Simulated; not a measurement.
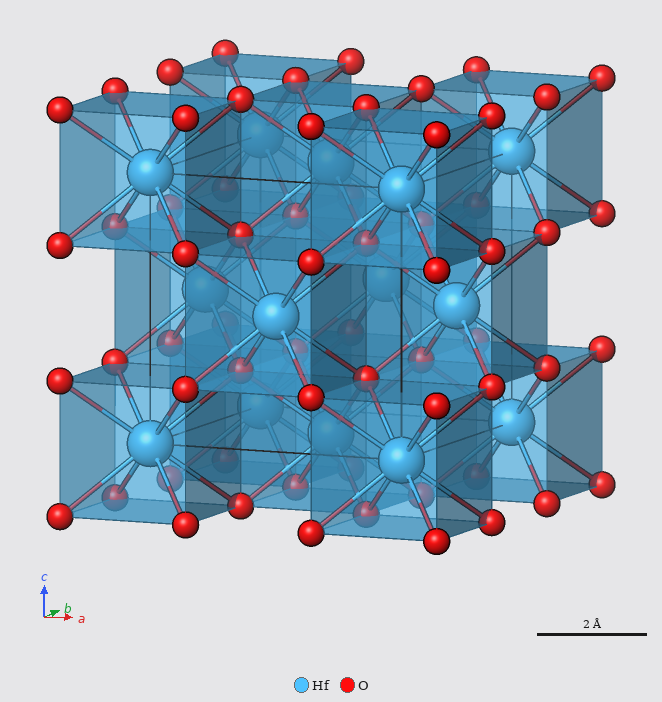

Figure 1. The structure as given in the input (polyhedral view of the cell 4 times as large as that of the calculation, set on its symmetry axes, seen slightly off an axis; polyhedra are completed across the faces of the cell).

## Run report: HfO2, single-point calculation

- system: HfO2 (Fm-3m, 3 atoms in the cell)
- method: DFT, r2SCAN, plane waves, PAW, no spin polarisation

The structure derives from an entry of the Crystallography Open Database. Some settings of this run were made unusual or wrong on purpose. The geometry comes from this level: r2SCAN.

**Input**
```yaml
crystal:
  lattice:
    - [0.0, 2.5291823181, 2.5291823181]
    - [2.5291823181, 0.0, 2.5291823181]
    - [2.5291823181, 2.5291823181, 0.0]
  atoms:
    - { symbol: Hf, position: [0.0, 0.0, 0.0] }
    - { symbol: O, position: [0.25, 0.25, 0.25] }
    - { symbol: O, position: [0.75, 0.75, 0.75] }
kpoints:
  mp_grid: { grid: [4, 4, 4] }
hamiltonian:
  xc: r2scan
scf:
  occupations: { method: fixed }
output:
  optics:
    e_range: [0.5, 10]
    de: 0.1
    sigma: 5
    scissors: 0
    scheme: fermi_dirac
    bands: { spectra_wanted_up_to: 10 }
  write_density: true
  write_potential: true
  elf: true
  volumetric_format: npy
```

Run on 4 threads of Arm Neoverse V1, 24 GiB of memory available, shared host.

Run as:
```bash
dft run input.yaml --threads 4 --pin off --max-ram 3686MiB --backend cpu --events-out ev --progress --plain --runs-dir out
```

**What the program printed**
```
Engine: dft, aarch64-unknown-linux-gnu
Pseudopotentials: kind: paw
Pseudopotential: Hf, paw, valence charge 26, recommended cutoff 500 eV (meta_gga), Hf.paw
Pseudopotential: O, paw, valence charge 6, recommended cutoff 500 eV (meta_gga), O.paw
Functional definition: r2SCAN
  parameter k0 = 0.174
  parameter k1 = 0.065
  parameter a1 = 4.9479
  exchange = r2scan_x(k0 = k0, k1 = k1, a1 = a1)
  correlation = r2scan_c
Crystal: 3 atoms, lattice volume = 32.357 Å³
Basis set: ecut = 500 eV, 869 PW (Γ), exchange–correlation on 108×108×108 points (64 copies of the dense FFT grid, shifted against one another)
Bands: 23, of which v1, the nominal top of the filled ones, is band 19 counted from 1 (18 counted from 0)
Symmetry: 48 space group operations
Space group: Fm-3m (ITA 225), of the structure as read, at distance tolerance 3.2e-5 Å
k-points: 8 of 64
Non-local potential: Hf, projectors of the file, l = 0: 3, l = 1: 2, l = 2: 2, l = 3: 3
Non-local potential: O, projectors of the file, l = 0: 2, l = 1: 2, l = 2: 1
PAW form: soft (Blöchl's): semilocal exchange-correlation on the pseudo side does not see the compensation charge
PAW frozen core: Hf, regenerated for the run's functional (the file was generated under x = pbe(κ = 0.804, μ = 0.2195149727645171), c = pbe(β = 0.06672455060314922))
PAW frozen core: O, regenerated for the run's functional (the file was generated under x = pbe(κ = 0.804, μ = 0.2195149727645171), c = pbe(β = 0.06672455060314922))
PAW one-centre angular grid: Hf, 974 points (default); XC on 160 Gauss nodes
PAW one-centre angular grid: O, 302 points (default); XC on 160 Gauss nodes
Initial density: superposition of atomic densities (neutral atoms: chi_scale 0, normalization atom), corrected by the library's trained network
Initial wavefunctions: pseudopotential atomic-orbital guess
Functional: x = r2scan, c = r2scan; τ floored in thin density (d = 2e-4 eV/Å³)
SCF iter   1: F=—  HF=-16876.128106 eV  |F-HF|=—  |Δ(HF+E_count)|=         —  Δρ=1.18e-2  dr2=4.11e-2  dr2_τ=2.27e-1  ethr=1.77e-3  ⟨swp⟩=4.0  Hψ=611  notcnv=0  defer=14
preconditioner: auto → none  [insulator: Δε(μ)=4.468 eV  Ē_g=19.351 eV  n_scr=14 (ndim 8)  ℏωp=39.2 eV  f_vac=0.060  ε∞_Penn≈5.1]
SCF iter   2: F=—  HF=-16876.189537 eV  |F-HF|=—  |Δ(HF+E_count)|=   6.14e-2  Δρ=6.12e-3  dr2=3.63e-3  dr2_τ=2.49e-3  ethr=1.08e-4  ⟨swp⟩=2.0  Hψ=416  notcnv=0  defer=16
SCF iter   3: F=—  HF=-16876.189665 eV  |F-HF|=—  |Δ(HF+E_count)|=   1.28e-4  Δρ=2.49e-3  dr2=9.04e-4  dr2_τ=1.35e-4  ethr=9.57e-6  ⟨swp⟩=2.0  Hψ=319  notcnv=0  defer=16
SCF iter   4: F=—  HF=-16876.189973 eV  |F-HF|=—  |Δ(HF+E_count)|=   3.07e-4  Δρ=1.34e-3  dr2=3.68e-4  dr2_τ=6.53e-5  ethr=2.38e-6  ⟨swp⟩=2.0  Hψ=343  notcnv=0  defer=16
SCF iter   5: F=—  HF=-16876.189852 eV  |F-HF|=—  |Δ(HF+E_count)|=   1.21e-4  Δρ=2.70e-4  dr2=2.04e-5  dr2_τ=1.60e-6  ethr=9.67e-7  ⟨swp⟩=2.0  Hψ=295  notcnv=0  defer=9
SCF iter   6: F=—  HF=-16876.189848 eV  |F-HF|=—  |Δ(HF+E_count)|=   3.89e-6  Δρ=8.02e-5  dr2=1.94e-6  dr2_τ=1.86e-7  ethr=5.36e-8  ⟨swp⟩=2.0  Hψ=302  notcnv=0
SCF iter   7: F=—  HF=-16876.189845 eV  |F-HF|=—  |Δ(HF+E_count)|=   3.06e-6  Δρ=1.60e-5  dr2=6.26e-8  dr2_τ=3.92e-9  ethr=5.11e-9  ⟨swp⟩=2.0  Hψ=248  notcnv=0
SCF iter   8: F=—  HF=-16876.189845 eV  |F-HF|=—  |Δ(HF+E_count)|=  2.26e-10  Δρ=1.93e-6  dr2=7.90e-10  dr2_τ=1.39e-10  ethr=1.65e-10  ⟨swp⟩=2.0  Hψ=308  notcnv=0
SCF iter   9: F=—  HF=-16876.189845 eV  |F-HF|=—  |Δ(HF+E_count)|=  4.37e-11  Δρ=3.10e-7  dr2=1.81e-11  dr2_τ=7.77e-12  ethr=2.08e-12  ⟨swp⟩=2.0  Hψ=336  notcnv=0
SCF iter  10: F=-16876.189845 eV  HF=-16876.189845 eV  |F-HF|=0.00e0  |Δ(HF+E_count)|=    0.00e0  Δρ=1.08e-8  dr2=1.31e-14  dr2_τ=8.29e-15  ethr=1.00e-12  ⟨swp⟩=4.1  Hψ=618  notcnv=0
SCF 1 converged in 10 iterations: F = -16876.189845 eV  dr2 = 1.31e-14
  greatest PAW one-centre occupation: 0.999 electrons in one spin orbital (limit 2), on the Hf atom at site 0 (counted from 0), in its partial waves of l = 3
```

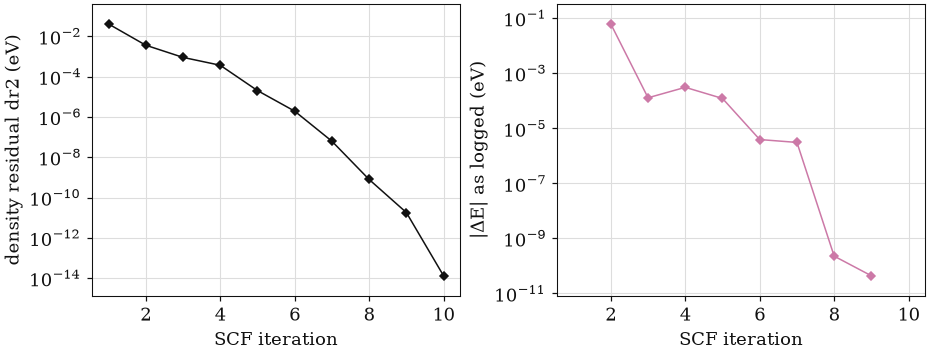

Figure 2. Convergence of the self-consistent field: density residual dr2 and size of the energy change against the SCF iteration. The residual falls at every step.

```
NSCF: frozen V_eff on 8 k-points
Optics k sum: 0 of 8 k-points
Optics k sum: 1 of 8 k-points
Optics k sum: 2 of 8 k-points
Optics k sum: 3 of 8 k-points
Optics k sum: 4 of 8 k-points
Optics k sum: 5 of 8 k-points
Optics k sum: 6 of 8 k-points
Optics k sum: 7 of 8 k-points
Optics k sum: 8 of 8 k-points
Optics k sum: 0 of 8 k-points
Optics k sum: 1 of 8 k-points
Optics k sum: 2 of 8 k-points
Optics k sum: 3 of 8 k-points
Optics k sum: 4 of 8 k-points
Optics k sum: 5 of 8 k-points
Optics k sum: 6 of 8 k-points
Optics k sum: 7 of 8 k-points
Optics k sum: 8 of 8 k-points
NSCF: frozen V_eff on 1 k-points
output.optics: what the bands over the 69 summed would add to eps1, eps2 and the energy-loss function is held between a lower and an upper bound (3 Lanczos steps). eps1, eps2 and their loss function (loss_summed_bands) are given on every row as the summed bands alone make them. Along an axis, on a row where the two bounds hold the loss function to about 1 % of the greater of itself and 0.5 % of |1/eps|, its cell (loss_completed) is given, with the completed eps1 and eps2 that it is formed of (a cell that is left empty reads nan in the table and null in the record). The two bounds hold it so along every axis on all 96 rows up to 10.000 eV. The run works to bound the rows up to 10.000 eV and no higher ones: a peak of the loss function over that energy may be left empty with no warning. To have the run work for it, set output.optics.bands.spectra_wanted_up_to to a higher energy. perfect_screening_sum, loss_f_sum_n_eff and, beside carriers, perfect_screening_limit are those of loss_summed_bands: over the bounded function the two sums would run over rows that are not all bounded, and lack what the bands left out lay past the top of the energy grid. Bounded is said of the bands left out alone, which are those that the basis at basis.ecutwfc holds: it says nothing of that cutoff, of the k-point mesh, of what the sum inside its cells errs by (eps2_relative_error), of the factors of all_electron_strengths, nor of how far the SCF is converged. The bands left out are taken at the k-points, and what their mean over the points' cells stands off that by is in neither bound: the run's estimate of it, which the test of a row counts in, is 0.01 % of |eps| at the most among the values given; where the mean stood off by over 0.5 % the points' spread read 0.1 to 3 times that
SCF converged after 10 iterations
Free energy (F): -16876.189845 eV
Harris-Foulkes:  -16876.189845 eV  (|F-HF|=0.00e0)
Internal energy: -16876.189845 eV  (E = F + TS)
E sigma→0 (E₀):  -16876.189845 eV
Fermi energy:    15.835710 eV
--- Per-component energies (eV) ---
  E_band       = 30.850200
  E_kinetic    = 774.939384
  E_local      = -5718.031072  (includes V_loc(G=0)·N_el)
  E_nonlocal   = -1152.541709
  E_hartree    = 2626.691199
  E_xc         = -431.124680
  E_vxc        = -505.351668  (∫ρ·V_xc dr)
  E_paw        = -7271.104408  (= ΣΔE_a)
  E_vpaw       = 1350.917091  (= ΣTr[D̂ρ^β])
  E_aug_tail   = 0.002126  (compensation charges beyond the density's cutoff)
  E_vtau       = 27.533655  (kinetic-family band-sum trace: ∫τ·v_τ [+ j·A + Jᵃ·Aᵃ] dr)
  E_ewald      = -5705.278325
  E_core_change = 0.257640  (= ΣΔE_core)
  E_smearing   = -0.000000  (= −TS)
  E_closure    = 0.000000  (closes the sum)
  Σ components = -16876.189845   (vs F -16876.189845, Δ=0.00e0)
--- Band table (eV; the first three rows and the last of 8) ---
  k-point 0: bands = ["-46.7789", "-14.6238", "-14.6238", "-14.6238", "-3.9828", "-1.1215", "4.8528", "4.8528", "4.8528", "4.9234", "4.9234", "4.9234", "5.1119", "10.3075", "10.3075", "10.3075", "15.1876", "15.1876", "15.1876", "20.2557", "20.2557", "22.3052", "26.9490"]
  k-point 1: bands = ["-46.7713", "-14.8696", "-14.6501", "-14.6501", "-3.2778", "-1.5579", "4.8631", "4.8631", "4.8706", "4.9058", "4.9058", "4.9239", "4.9856", "10.8544", "10.8544", "11.7556", "13.8200", "14.3838", "14.3838", "20.9558", "20.9558", "23.4398", "25.7815"]
  k-point 2: bands = ["-46.7636", "-15.0963", "-14.6762", "-14.6762", "-2.7649", "-1.6908", "4.8629", "4.8629", "4.8837", "4.9026", "4.9026", "4.9244", "4.9316", "11.3870", "11.3870", "12.7075", "13.0283", "13.9339", "13.9339", "20.9598", "20.9598", "23.4198", "25.4128"]
  k-point 7: bands = ["-46.7585", "-14.9456", "-14.9456", "-14.7547", "-2.0411", "-2.0411", "4.8696", "4.8799", "4.8859", "4.8899", "4.8899", "4.9134", "4.9134", "10.4435", "10.6219", "13.1656", "13.1656", "14.3716", "15.6130", "21.1358", "21.5418", "23.5226", "23.5226"]
```

**File rho_z.tsv**
```
# z_ang	rho[e/angstrom^3]
# format = dft-planar-average/11
# lattice	0.000000000	2.529182318	2.529182318
# lattice	2.529182318	0.000000000	2.529182318
# lattice	2.529182318	2.529182318	0.000000000
# sites	3
# site	72	0.000000000	0.000000000	0.000000000
# site	8	1.264591159	1.264591159	1.264591159
# site	8	3.793773477	3.793773477	3.793773477
0.000000	2.636857e0
0.132474	2.539082e0
0.264948	2.279691e0
0.397423	1.938052e0
0.529897	1.595438e0
0.662371	1.303619e0
0.794845	1.076665e0
0.927320	9.023264e-1
1.059794	7.584032e-1
1.192268	6.267444e-1
1.324742	5.034143e-1
1.457216	3.982997e-1
1.589691	3.249160e-1
1.722165	2.892166e-1
1.854639	2.892166e-1
1.987113	3.249160e-1
2.119588	3.982997e-1
2.252062	5.034143e-1
2.384536	6.267444e-1
2.517010	7.584032e-1
2.649484	9.023264e-1
2.781959	1.076665e0
2.914433	1.303619e0
3.046907	1.595438e0
3.179381	1.938052e0
3.311855	2.279691e0
3.444330	2.539082e0
```

**File v_z.tsv**
```
# z_ang	v_es[eV]	v_tot[eV]
# format = dft-planar-average/11
# xc	r2scan
# density_cutoff_ev	2000
# datasets	Hf=:simpson_from_first_knot:soft:shift=0	O=:simpson_from_first_knot:soft:shift=0
# lattice	0.000000000	2.529182318	2.529182318
# lattice	2.529182318	0.000000000	2.529182318
# lattice	2.529182318	2.529182318	0.000000000
# sites	3
# site	72	0.000000000	0.000000000	0.000000000
# site	8	1.264591159	1.264591159	1.264591159
# site	8	3.793773477	3.793773477	3.793773477
0.000000	6.535407e0	-9.085619e0
0.132474	6.185952e0	-9.402015e0
0.264948	5.564049e0	-9.816127e0
0.397423	5.161252e0	-9.815550e0
0.529897	5.168373e0	-9.319887e0
0.662371	5.690425e0	-8.218882e0
0.794845	6.769668e0	-6.451839e0
0.927320	8.333890e0	-4.127023e0
1.059794	1.020444e1	-1.592855e0
1.192268	1.218379e1	8.822521e-1
1.324742	1.408798e1	3.320562e0
1.457216	1.584665e1	5.620263e0
1.589691	1.737058e1	7.493609e0
1.722165	1.841190e1	8.709397e0
1.854639	1.841190e1	8.709397e0
1.987113	1.737058e1	7.493609e0
2.119588	1.584665e1	5.620263e0
2.252062	1.408798e1	3.320562e0
2.384536	1.218379e1	8.822521e-1
2.517010	1.020444e1	-1.592855e0
2.649484	8.333890e0	-4.127023e0
2.781959	6.769668e0	-6.451839e0
2.914433	5.690425e0	-8.218882e0
3.046907	5.168373e0	-9.319887e0
3.179381	5.161252e0	-9.815550e0
3.311855	5.564049e0	-9.816127e0
3.444330	6.185952e0	-9.402015e0
```

**File optics_head.txt**
```
# E[eV]	eps2_xx	eps2_yy	eps2_zz	eps2_xy	eps2_xz	eps2_yz	eps1_xx	eps1_yy	eps1_zz	eps1_xy	eps1_xz	eps1_yz	loss_summed_bands_xx	loss_summed_bands_yy	loss_summed_bands_zz	eps1_completed_xx	eps1_completed_yy	eps1_completed_zz	eps2_completed_xx	eps2_completed_yy	eps2_completed_zz	loss_completed_xx	loss_co
# format = dft-optics/6
# eps_inf(xx yy zz) = 4.401499 4.401499 4.401499
# eps_inf_bands = all
# eps_inf_summed_bands(xx yy zz) = 4.363670 4.363670 4.363670
# eps_inf_completed(xx yy zz) = 4.401499 4.401499 4.401499
# k_sum = mesh_cells
# eps2_relative_error = 0.0008
# eps_inf_relative_error = 0.0045
# f_sum_n_eff(xx yy zz) = 24.278166 24.278166 24.278166 of n_electrons = 38.000000
# f_sum_n_eff_momentum_only(xx yy zz) = 18.282970 18.282970 18.282970
# loss_f_sum_n_eff(xx yy zz) = 24.274845 24.274845 24.274845
# perfect_screening_sum(xx yy zz) = 0.770835 0.770835 0.770835
# perfect_screening_sum_on_rows(xx yy zz) = 0.770835 0.770835 0.770835
# the maxima of the summed bands' own loss function (the loss_summed_bands columns) are measured between the rows too: peak_sampling_summed_bands says what part of their heights the rows count for, and missed_extrema_summed_bands lists those of which they count for under four fifths, the half width
# peak_sampling_summed_bands_xx(least_part_sampled least_sampled_at_ev n_extrema n_missed) = none
# peak_sampling_summed_bands_yy(least_part_sampled least_sampled_at_ev n_extrema n_missed) = none
# peak_sampling_summed_bands_zz(least_part_sampled least_sampled_at_ev n_extrema n_missed) = none
# peak_sampling_completed and missed_extrema_completed say the same of the loss function that is bounded in the bands left out (the loss_completed columns), of its maxima between two points that are bounded alone
# peak_sampling_completed_xx(least_part_sampled least_sampled_at_ev n_extrema n_missed) = none
# peak_sampling_completed_yy(least_part_sampled least_sampled_at_ev n_extrema n_missed) = none
# peak_sampling_completed_zz(least_part_sampled least_sampled_at_ev n_extrema n_missed) = none
# n_bands = 69
# n_bands_set_by = photon_energy
# the loss_summed_bands columns' heights are not shown to be converged in n_bands (drawn for output.optics.bands)
# valid_up_to_ev = 13.957346
# least_direct_gap_ev = 4.302579e0 at k(fractional) = 0.000000 -0.500000 -0.500000, k_point = 6, channel = 0, bands = 18 19 (counted from 0)
# evaluated_top_ev = 235.200000
# all_electron_strengths = true
# band_completion = completed
# the eps1, eps2 and loss_summed_bands columns, and eps_inf_summed_bands or eps1_interband_at_0, are the summed bands' own on every row. eps_inf is eps_inf_completed where that is given along all three axes. loss_summed_bands is the loss function of that eps1 and eps2 (beside carriers the total's).
# response = whole
# tolerance = 0.01
# method = lanczos_chains
# lanczos_steps = 3
# chains_run = together
# ended_by = wanted_rows_settled
# boundable_up_to_ev = 28.957346
# wanted_up_to_ev = 10.000000
# the run works to bound the rows up to wanted_up_to_ev and no higher ones, so that a peak of the completed columns over that energy may read nan with no warning: a higher spectra_wanted_up_to under output.optics.bands (a deck at auto types it in the place of auto) has the run work for it too
# change_inside_cells = 0.0001 (estimated)
# the bands left out are taken at the k-points, and what their mean over the points' cells stands off that by is in neither bound: this much, as a part of |eps| at the most among the values given, which the test of a row counts in (under method = linear_solves it holds an estimate of how far a sum a
# bound_at_0(xx yy zz) = bounded bounded bounded
# rows_by_bound_xx(bounded bounds_too_wide limited_by_band_error limited_by_mesh_spread above_boundable_range not_finite) = 96 0 0 0 0 0
# rows_by_bound_yy(bounded bounds_too_wide limited_by_band_error limited_by_mesh_spread above_boundable_range not_finite) = 96 0 0 0 0 0
# rows_by_bound_zz(bounded bounds_too_wide limited_by_band_error limited_by_mesh_spread above_boundable_range not_finite) = 96 0 0 0 0 0
# bounded_ranges_ev_xx = 0.500000-10.000000
# bounded_ranges_ev_yy = 0.500000-10.000000
# bounded_ranges_ev_zz = 0.500000-10.000000
```

**Outcome**

- outcome: converged
- space group (tolerance 0.01 Å): Fm-3m (225)
- electrons treated: 38
- free energy: −16876.1898 eV
- Fermi energy: 15.836 eV
- gap on the k-point mesh: 4.30 eV
- wall time: 4.3 s (CPU time 14 s)
- peak memory: 0.47 GiB

Some settings of this run were drawn to be unusual or wrong. It converged; results that depend on the unusual settings are not reference values.
